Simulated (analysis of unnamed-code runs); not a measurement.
# A hopping polaron: electron on Ti in TiO₂

In TiO₂ (Pbcn) one electron was added, which traps itself on a Ti atom with the lattice distorted round it. The picture follows the energy (PBEsol+U, 96 atoms) while all atoms move in a straight line from the structure with the electron on one atom to that with it on another, 3.1 Å away, keeping the lowest state found at each point.

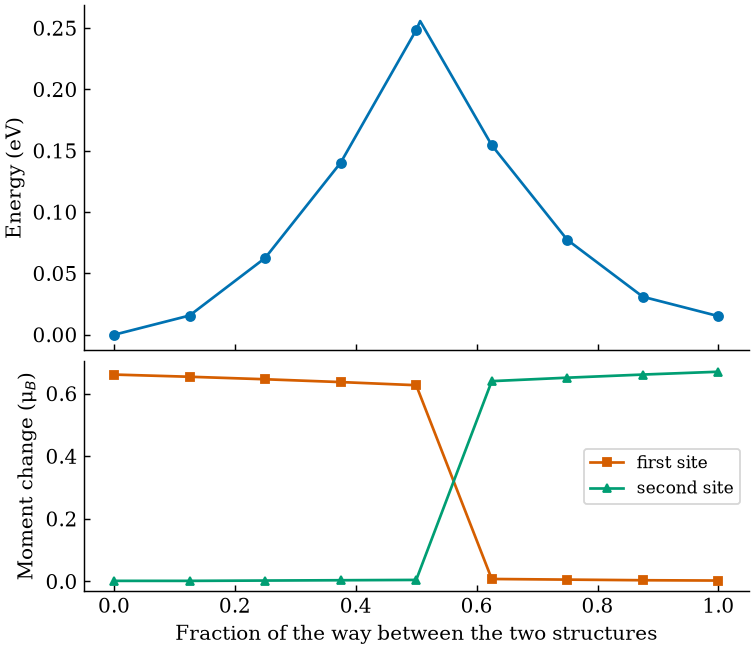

The energy rises to about 0.26 eV, where the state with the electron on the first atom crosses that with it on the second, 0.51 of the way along, and both ends are alike. At the start the electron sits on the first Ti atom, whose moment differs from that in the host by 0.66 μB; at the end it sits on the second. The straight line between the structures isn't the lowest path, and only a few of its points were run, so this is a rough figure for the barrier. Both the trapping and the barrier depend on the U that was chosen. Whether TiO₂ takes this structure at room conditions isn't tested here.

Values given without a source come from calculations.

Measured cost of this study's runs, whether or not they are used above (TiO2, 96 atoms, k-mesh 1×1×1, cutoff 420 eV), all on 1 × NVIDIA GB200 (shared by up to 2 runs) with 32 threads of Arm Neoverse V2, shared host:

| run | level | charge | runs | wall time |
| --- | --- | --- | --- | --- |
| relaxation of atoms | PBEsol+U | 0 | 1 | 4.4 s |
| relaxation of atoms | PBEsol+U, spin-polarised | -1 | 2 | 13 to 23 s each |
| SCF, from a saved state | PBEsol+U, spin-polarised | -1 | 10 | 3.1 to 19 s each |
| SCF | PBEsol+U, spin-polarised | -1 | 1 | 4.3 s |

Each time is that of one step. Some steps read the files of earlier runs, which need not all be listed here.
